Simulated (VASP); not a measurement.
# AlN (P6_3mc): a series in uniaxial stress along [0001]

Strain engineering needs slopes: what does uniaxial stress along [0001] do to the lattice and the band edges of AlN?

Program: VASP 6.6.1. Level of theory: LDA; plane waves and PAW (Al, N), in the first sound run; inputs show where later runs differ. Results are calculated unless marked as measured.

## (1) The starting structure

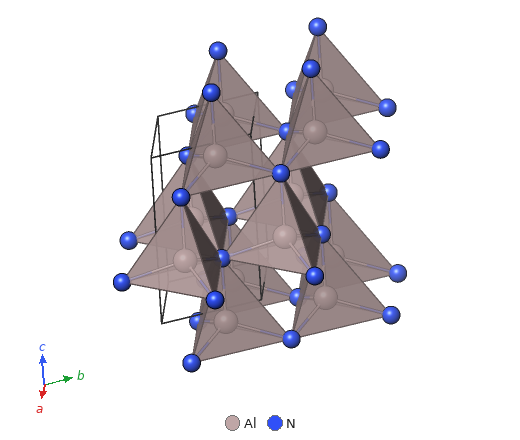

The cell as given, slightly off an axis (aluminium light grey, nitrogen blue). 2×2×1 cells are drawn. Some periodic images of atoms are drawn too.

## (2) Relax the crystal, LDA

The series starts from the cell that this level prefers, so that zero strain is near zero stress.

This step took 2 runs in a row; the last is shown.

Level: LDA; plane waves and PAW (Al, N).

The input, INCAR:

```
SYSTEM = AlN
PREC = Accurate
ENCUT = 600
EDIFF = 1E-07
NELM = 120
ISMEAR = 0
SIGMA = 0.02
LREAL = .FALSE.
ALGO = Normal
GGA = CA
NBANDS = 14
LASPH = .TRUE.
LORBIT = 11
LWAVE = .FALSE.
LCHARG = .FALSE.
KPAR = 8
IBRION = 2
NSW = 40
ISIF = 3
EDIFFG = -0.005
POTIM = 0.4
```

The input, POSCAR:

```
AlN
1.0
    3.0912639853      0.0000000000      0.0000000000
   -1.5456319926      2.6771131415      0.0000000000
    0.0000000000      0.0000000000      4.9485548541
Al N
2 2
Direct
    0.3333333333      0.6666666667      0.0000688485
    0.6666666667      0.3333333333      0.5000688485
    0.3333333333      0.6666666667      0.3819311515
    0.6666666667      0.3333333333      0.8819311515
```

The input, KPOINTS:

```
Automatic mesh
0
Gamma
11 11 6
0 0 0
```

Potentials, in the order of the species: Al and N (LDA family, release 64).

The run is started by

```
mpirun -np 8 vasp_std
```

Output:

```text
[banner, memory and clock lines left out]
running    8 mpi-ranks, on    1 nodes
[...]
|                                                                             |
|           W    W    AA    RRRRR   N    N  II  N    N   GGGG   !!!           |
|           W    W   A  A   R    R  NN   N  II  NN   N  G    G  !!!           |
|           W    W  A    A  R    R  N N  N  II  N N  N  G       !!!           |
|           W WW W  AAAAAA  RRRRR   N  N N  II  N  N N  G  GGG   !            |
|           WW  WW  A    A  R   R   N   NN  II  N   NN  G    G                |
|           W    W  A    A  R    R  N    N  II  N    N   GGGG   !!!           |
|                                                                             |
|     For optimal performance we recommend to set                             |
|       NCORE = 2 up to number-of-cores-per-socket                            |
|     NCORE specifies how many cores store one orbital (NPAR=cpu/NCORE).      |
|     This setting can greatly improve the performance of VASP for DFT.       |
[...]
|     Unfortunately you need to use the default for GW and RPA                |
|     calculations (for HF NCORE is supported but not extensively tested      |
|     yet).                                                                   |
|                                                                             |

 LDA part: xc-table for (Slater(with rela. corr.)+CA(PZ))
 , standard interpolation
 POSCAR, INCAR and KPOINTS ok, starting setup
[...]
entering main loop
       N       E                     dE             d eps       ncg     rms          rms(c)
DAV:   1     0.463810182990E+02    0.46381E+02   -0.82335E+03  1792   0.115E+03
DAV:   2    -0.343125613733E+02   -0.80694E+02   -0.73642E+02  2496   0.202E+02
DAV:   3    -0.379544506732E+02   -0.36419E+01   -0.36274E+01  2416   0.453E+01
DAV:   4    -0.379762116791E+02   -0.21761E-01   -0.21759E-01  2008   0.425E+00
[...]
DAV:  12    -0.328425658040E+02    0.66724E-06   -0.23214E-06  2188   0.120E-02    0.491E-03
DAV:  13    -0.328425656356E+02    0.16840E-06   -0.90417E-07  2398   0.726E-03    0.104E-03
DAV:  14    -0.328425656375E+02   -0.19051E-08   -0.14420E-08  1232   0.108E-03
   1 F= -.32842566E+02 E0= -.32842566E+02  d E =-.328426E+02
[...]
reached required accuracy - stopping structural energy minimisation
```

The job ended after 5 s (8 MPI ranks of AMD EPYC 9R45, shared host; peak memory 1.3 GiB; 35 s of CPU time).

The logs omit lines about the potential files and the build; timing stands in the text.

OUTCAR, selected parts (step 2):

```text
  Total       -0.0051285     -0.0051285     -0.0047196     -0.0000000      0.0000000     -0.0000000
  in kB       -0.2006392     -0.2006392     -0.1846425     -0.0000000      0.0000000     -0.0000000
  external PRESSURE =      -0.1953069 kB  Pullay stress =       0.0000000 kB

 POSITION                                       TOTAL-FORCE (eV/Angst)
 -----------------------------------------------------------------------------------
     -0.00000      1.78474      0.00034         0.000000     -0.000000     -0.004082
      1.54563      0.89237      2.47462         0.000000      0.000000     -0.004082
     -0.00000      1.78474      1.89001         0.000000     -0.000000      0.004082
      1.54563      0.89237      4.36428        -0.000000      0.000000      0.004082
 -----------------------------------------------------------------------------------
    total drift:                               -0.000000      0.000000     -0.000575

  FREE ENERGIE OF THE ION-ELECTRON SYSTEM (eV)
  ---------------------------------------------------
  free  energy   TOTEN  =       -32.8425656375 eV

  energy  without entropy=      -32.8425656375  energy(sigma->0) =      -32.84256564

 reached required accuracy - stopping structural energy minimisation

[... 3 further parts left out ...]
[key lines of the parts left out:]
E-fermi :   6.2096
```

This run gave:

- energy(sigma→0) of the program: -32.8426 eV
- stress, compression positive: xx, yy, zz -0.02, -0.02, -0.02 GPa
- volume: 40.953 Å³
- ionic steps: 1

## (3) Strain across the axis, LDA

One member in full: the axis is strained by -0.5 %, and the two directions across it are strained alike until their mean stress is under 0.012 GPa or five steps are spent.

This step took 2 runs, each at a new trial strain with the atoms of the one before; the last is shown.

Level: LDA; plane waves and PAW (Al, N).

Changes to INCAR since step 2:

```diff
@@ -15,7 +15,7 @@
 LCHARG = .FALSE.
-KPAR = 8
-IBRION = 2
-NSW = 40
-ISIF = 3
-EDIFFG = -0.005
-POTIM = 0.4
+KPAR = 2
+IBRION = 1
+NSW = 25
+ISIF = 2
+EDIFFG = -0.004
+POTIM = 0.3
```

The input, POSCAR:

```
AlN
1.0
    3.0944951840      0.0000000000      0.0000000000
   -1.5472475920      2.6799114410      0.0000000000
    0.0000000000      0.0000000000      4.9238120800
Al N
2 2
Direct
    0.3333333333      0.6666666667      0.9994367596
    0.6666666667      0.3333333333      0.4994367596
    0.3333333333      0.6666666667      0.3825632404
    0.6666666667      0.3333333333      0.8825632404
```

KPOINTS is that of step 2.

The run is started by

```
mpirun -np 2 vasp_std
```

Output:

```text
[banner, memory and clock lines left out]
running    2 mpi-ranks, on    1 nodes
[...]
LDA part: xc-table for (Slater(with rela. corr.)+CA(PZ))
 , standard interpolation
 POSCAR, INCAR and KPOINTS ok, starting setup
[...]
entering main loop
       N       E                     dE             d eps       ncg     rms          rms(c)
DAV:   1     0.470904458125E+02    0.47090E+02   -0.81500E+03  1792   0.115E+03
DAV:   2    -0.340684967371E+02   -0.81159E+02   -0.73781E+02  2476   0.203E+02
DAV:   3    -0.379625821779E+02   -0.38941E+01   -0.38723E+01  2434   0.462E+01
DAV:   4    -0.379865407926E+02   -0.23959E-01   -0.23957E-01  1948   0.440E+00
[...]
DAV:  12    -0.328414646530E+02    0.69235E-06   -0.24555E-06  2218   0.123E-02    0.563E-03
DAV:  13    -0.328414644436E+02    0.20941E-06   -0.10102E-06  2404   0.768E-03    0.685E-04
DAV:  14    -0.328414644473E+02   -0.36512E-08   -0.18934E-08  1298   0.120E-03
   1 F= -.32841464E+02 E0= -.32841464E+02  d E =-.328415E+02
 BRION: g(F)=  0.113E-06 g(S)=  0.000E+00
 reached required accuracy - stopping structural energy minimisation
```

The job ended after 15 s (2 MPI ranks; peak memory 0.3 GiB; 28 s of CPU time).

From OUTCAR (step 3):

```text
  Total       -0.0002678     -0.0002678      0.3980638      0.0000000      0.0000000      0.0000000
  in kB       -0.0105061     -0.0105061     15.6189395      0.0000000      0.0000000      0.0000000
  external PRESSURE =       5.1993091 kB  Pullay stress =       0.0000000 kB

 POSITION                                       TOTAL-FORCE (eV/Angst)
 -----------------------------------------------------------------------------------
     -0.00000      1.78661      4.92104         0.000000      0.000000     -0.000986
      1.54725      0.89330      2.45913         0.000000      0.000000     -0.000986
     -0.00000      1.78661      1.88367         0.000000     -0.000000      0.000986
      1.54725      0.89330      4.34558        -0.000000      0.000000      0.000986
 -----------------------------------------------------------------------------------
    total drift:                               -0.000000      0.000000     -0.000863

  FREE ENERGIE OF THE ION-ELECTRON SYSTEM (eV)
  ---------------------------------------------------
  free  energy   TOTEN  =       -32.8414644473 eV

  energy  without entropy=      -32.8414644473  energy(sigma->0) =      -32.84146445

[... 2 parts as in an earlier step ...]

[... 2 further parts left out ...]
[key lines of the parts left out:]
E-fermi :   6.3238
```

Numbers from this step:

- energy(sigma→0) of the program: -32.8415 eV
- stress, compression positive: xx, yy, zz 0.00, 0.00, 1.56 GPa
- ionic steps: 1

## (4) Band edges, TB-mBJ with spin-orbit coupling

Short lines in KPOINTS_OPT sample the zone centre along and across the axis, for masses, and the other valleys.

Level: TB-mBJ, spin-orbit coupling; plane waves and PAW (Al, N).

The input, INCAR:

```
SYSTEM = AlN
PREC = Accurate
ENCUT = 600
EDIFF = 1E-06
NELM = 150
ISMEAR = 0
SIGMA = 0.02
LREAL = .FALSE.
ALGO = Normal
METAGGA = MBJ
LASPH = .TRUE.
LNONCOLLINEAR = .TRUE.
MAGMOM = 0 0 0 0 0 0 0 0 0 0 0 0
NBANDS = 26
GGA_COMPAT = .FALSE.
LSORBIT = .TRUE.
LWAVE = .FALSE.
LCHARG = .FALSE.
KPAR = 2
```

POSCAR is that of step 3.

The input, KPOINTS:

```
Automatic mesh
0
Gamma
9 9 5
0 0 0
```

The input, KPOINTS_OPT:

```
Line mode
6
Line-mode
Reciprocal
  0.00000000   0.00000000   0.00000000
  0.00000000   0.00000000   0.03918245

  0.00000000   0.00000000   0.00000000
 -0.02462521   0.01231261   0.00000000

  0.50000000   0.00000000   0.00000000
  0.50000000   0.00000000   0.50000000

  0.33333333   0.33333333   0.00000000
  0.33333333   0.33333333   0.50000000
```

The run is started by

```
mpirun -np 2 vasp_ncl
```

Output:

```text
[banner, memory and clock lines left out]
running    2 mpi-ranks, on    1 nodes
[...]
|                                                                             |
|               ----> ADVICE to this user running VASP <----                  |
|                                                                             |
|     You enforced a specific xc type in the INCAR file but a different       |
|     [... a line on the potential file left out ...]
|     I HOPE YOU KNOW WHAT YOU ARE DOING!                                     |
|                                                                             |

 LDA part: xc-table for (None), standard interpolation
 POSCAR, INCAR and KPOINTS ok, starting setup
[...]
entering main loop
       N       E                     dE             d eps       ncg     rms          rms(c)
DAV:   1     0.532419437339E+02    0.53242E+02   -0.81280E+03  3120   0.125E+03
DAV:   2    -0.400756181834E+02   -0.93318E+02   -0.87281E+02  4244   0.235E+02
DAV:   3    -0.450330472664E+02   -0.49574E+01   -0.49322E+01  4158   0.547E+01
DAV:   4    -0.450676911728E+02   -0.34644E-01   -0.34631E-01  3486   0.531E+00
[...]
DAV:  63    -0.334856790324E+02    0.26342E-05   -0.16416E-11  1626   0.375E-05    0.375E-06
DAV:  64    -0.334856756336E+02    0.33988E-05   -0.39972E-12  1626   0.150E-05    0.206E-06
DAV:  65    -0.334856758903E+02   -0.25668E-06   -0.15331E-12  1626   0.114E-05
   1 F= -.33485676E+02 E0= -.33485676E+02  d E =-.497646E-36  mag=     0.0000    -0.0000     0.0000
 Start KPOINTS_OPT (optional k-point list driver)
k-point batch [1-24\24]
       N       E                     dE             ncg
DAV:   1     0.290343680321E+04   -0.60422E+04     1248
DAV:   2     0.780007295178E+03   -0.21234E+04     1660
DAV:   3     0.683555289686E+03   -0.96452E+02     1638
DAV:   4     0.682886131085E+03   -0.66916E+00     1502
DAV:   5     0.682877722119E+03   -0.84090E-02     1538
DAV:   6     0.682877549535E+03   -0.17258E-03     1582
DAV:   7     0.682877545060E+03   -0.44746E-05     1474
DAV:   8     0.682877544917E+03   -0.14328E-06     1154
```

It took 9.1 min on 2 MPI ranks; peak memory 0.88 GiB.

OUTCAR, selected parts (step 4):

```text
  LATTYP: Found a hexagonal cell.
 ALAT       =     3.0944951840
 C/A-ratio  =     1.5911519609

 Subroutine GETGRP returns: Found 12 space group operations
 (whereof  6 operations were pure point group operations)

The static configuration has the point symmetry C_3v.
 The point group associated with its full space group is C_6v.

 Found     60 irreducible k-points:

   k-points           NKPTS =     60   k-points in BZ     NKDIM =     60   number of bands    NBANDS=     26

   dimension x,y,z NGX =    28 NGY =   28 NGZ =   40
   dimension x,y,z NGXF=    56 NGYF=   56 NGZF=   80

   ENCUT  =  600.0 eV  44.10 Ry    6.64 a.u.   6.18  6.18  9.83*2*pi/ulx,y,z

   NELECT =      16.0000    total number of electrons

 E-fermi :   6.6334

 k-point     1 :       0.0000    0.0000    0.0000
  band No.  band energies     occupation
    ...
     12       6.1728      1.00000
     13       6.1849      1.00000
     14       6.1849      1.00000
     15       6.4624      1.00000
     16       6.4624      1.00000
     17      11.9923      0.00000
     18      11.9923      0.00000
     19      14.4835      0.00000
     20      14.4835      0.00000
     21      18.9077      0.00000
    ...

 k-point     2 :       0.1111    0.0000    0.0000
  band No.  band energies     occupation
    ...
     12       5.5751      1.00000
     13       6.1463      1.00000
     14       6.1464      1.00000
     15       6.3847      1.00000
     16       6.3869      1.00000
     17      12.6296      0.00000
     18      12.6302      0.00000
     19      15.0795      0.00000
     20      15.0822      0.00000
     21      18.0587      0.00000
    ...

  Total       42.7469734     42.7469733     43.5347047      0.0000000      0.0000000      0.0000000
  in kB     1677.2748288   1677.2748285   1708.1832614      0.0000000      0.0000000      0.0000000
  external PRESSURE =    1687.5776395 kB  Pullay stress =       0.0000000 kB

 POSITION                                       TOTAL-FORCE (eV/Angst)
 -----------------------------------------------------------------------------------
     -0.00000      1.78661      4.92104        -0.000000      0.000000      0.122294
      1.54725      0.89330      2.45913         0.000000     -0.000000      0.122294
     -0.00000      1.78661      1.88367        -0.000000      0.000000     -0.122294
      1.54725      0.89330      4.34558         0.000000     -0.000000     -0.122294
 -----------------------------------------------------------------------------------
    total drift:                               -0.000000      0.000000      0.638811

  FREE ENERGIE OF THE ION-ELECTRON SYSTEM (eV)
  ---------------------------------------------------
  free  energy   TOTEN  =       -33.4856758903 eV

  energy  without entropy=      -33.4856758903  energy(sigma->0) =      -33.48567589

 Spin-Orbit-Coupling matrix elements
 Ion:    1  E_soc:     -0.0000870
 Ion:    2  E_soc:     -0.0000870
 Ion:    3  E_soc:     -0.0000469
 Ion:    4  E_soc:     -0.0000469

[... 1 part as in an earlier step ...]

[... 7 further parts left out ...]
```

## (5) All members

Runs beyond LDA use the data sets made with LDA; this shifts their levels slightly, and their total energies have another zero (at TB-mBJ, which has no energy functional, they mean nothing).

The other members went through these steps as far as the tables show, with the same cutoff and, step by step, the same mesh; 29 runs are not shown. The session took 2.8 core hours (wall time by ranks) on a shared machine.

| strain along the axis (%) | strain across the axis (%) | stress along the axis, tension positive (GPa) | energy above the unstrained row (meV/atom) | gap on the mesh, LDA (eV) |
| --- | --- | --- | --- | --- |
| -2.000 | 0.446 | -6.071 | 4.071 | 4.351 |
| -1.500 | 0.328 | -4.623 | 2.327 | 4.368 |
| -1.000 | 0.213 | -3.137 | 1.054 | 4.382 |
| -0.500 | 0.105 | -1.562 | 0.274 | 4.393 |
| 0 | -0.003 | 0.039 | 0.000 | 4.402 |
| 0.500 | -0.104 | 1.690 | 0.239 | 4.407 |
| 1.000 | -0.203 | 3.359 | 1.014 | 4.411 |
| 1.500 | -0.297 | 5.051 | 2.324 | 4.412 |
| 2.000 | -0.385 | 6.798 | 4.173 | 4.409 |

Slopes at zero strain, from cubics through all rows: strain ratio -0.209, stress over strain 325 GPa.

Band edges at TB-mBJ with spin-orbit coupling, counted from the valence-band top at Γ, spin-orbit pairs averaged, with one row partly withheld:

| strain along the axis (%) | gap (eV) | conduction band at Γ (eV) | lowest conduction level on M–L (eV) | second valence level below the top (eV) | third valence level below the top (eV) |
| --- | --- | --- | --- | --- | --- |
| -2.000 | 5.496 | 5.496 | 6.476 | 0.442 | 0.454 |
| -1.500 | ? | ? | 6.480 | 0.387 | 0.399 |
| -1.000 | 5.522 | 5.522 | 6.483 | 0.331 | 0.343 |
| -0.500 | 5.530 | 5.530 | 6.484 | 0.278 | 0.290 |
| 0 | 5.536 | 5.536 | 6.484 | 0.224 | 0.236 |
| 0.500 | 5.539 | 5.539 | 6.483 | 0.171 | 0.184 |
| 1.000 | 5.540 | 5.540 | 6.481 | 0.119 | 0.131 |
| 1.500 | 5.538 | 5.539 | 6.478 | 0.067 | 0.080 |
| 2.000 | 5.531 | 5.531 | 6.471 | 0.019 | 0.033 |

Conduction masses, in electron masses:

| strain along the axis (%) | conduction mass at Γ, along the axis | conduction mass at Γ, across it |
| --- | --- | --- |
| -2.000 | 0.353 | 0.347 |
| -1.500 | 0.348 | 0.347 |
| -1.000 | 0.343 | 0.346 |
| -0.500 | 0.338 | 0.347 |
| 0 | 0.335 | 0.348 |
| 0.500 | 0.329 | 0.346 |
| 1.000 | 0.326 | 0.349 |
| 1.500 | 0.320 | 0.351 |
| 2.000 | 0.318 | 0.352 |

## (6) Fit and prediction

The quantity to fit is the conduction level at Γ above the mean of the three top valence levels at TB-mBJ with spin-orbit coupling: 5.794, 5.747, 5.719, 5.690, 5.658, 5.624, 5.588, 5.548 eV in the rows shown.

A least-squares parabola through the 8 rows shown, with e the strain in %: E = − 0.004518 e² − 0.06143 e + 5.690 (eV), r.m.s. residual 1.5e-4 eV.

For the withheld row, e = -1.5, the fit gives 5.7716 eV.

## (7) The withheld row

The calculation gives 5.7716 eV, so the prediction is right to the last digit shown.

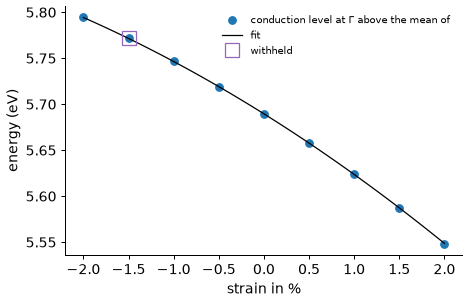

The rows, the fit and the withheld row.

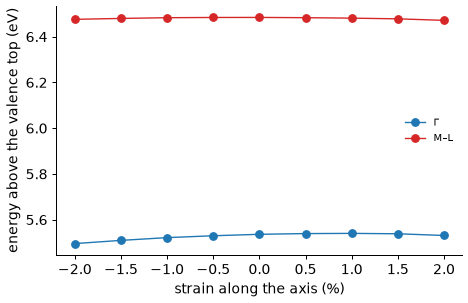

Conduction valleys at TB-mBJ with spin-orbit coupling.

## (8) Summary of results

| Property | Result |
| --- | --- |
| Poisson ratio | 0.209 |
| Young's modulus along the axis | 325 GPa |
| gap of the unstrained cell, TB-mBJ with spin-orbit coupling | 5.54 eV |
| slope at zero strain of the conduction level at Γ above the mean of the three top valence levels, TB-mBJ with spin-orbit coupling | -61 meV per % |
| error of the predicted row | 0.0 meV |

What this shows: As a check, the curvature of the energy gives 325 GPa for the same modulus (energy per volume = E/2 × strain²), 0 % from the slope of the stress. At TB-mBJ with spin-orbit coupling the lowest conduction valley is Γ throughout, and the gap runs between 5.50 and 5.54 eV. Hole masses are left out throughout, since the top bands are degenerate or cross in many series; of conduction masses, those of the Γ, L and (for Si and Ge under (001) strain) Δ valleys are kept where they change by under an eighth between rows. A measured gap of unstrained AlN is 6.09 eV (arxiv:2305.10542, direct gap at Gamma, from Gamma5 n->infinity transition (exciton continuum) in CL, 10 K); the static gaps here belong to the lattice relaxed at LDA. TB-mBJ is a potential fitted for gaps; it has no energy functional, so its total energies and forces mean nothing, and its bands tend to come out too narrow. Temperature, zero-point motion and excitons are left out.

[Lines on the potential files, build, host, timing and source positions are cut from VASP's logs without a mark.]

[Logs are printed without paths, hosts, clocks, repeated set-up lines and the standing remarks that a program may print on its own settings, such as how far it seeks lower states.]

[Hosts, paths, dates, database ids (printed as entryN), source tags and the programs' standing remarks are cut or masked in the printed files.]

[In band tables of VASP the shares of atoms and orbitals are scaled to a sum of 1 inside the atoms' spheres.]
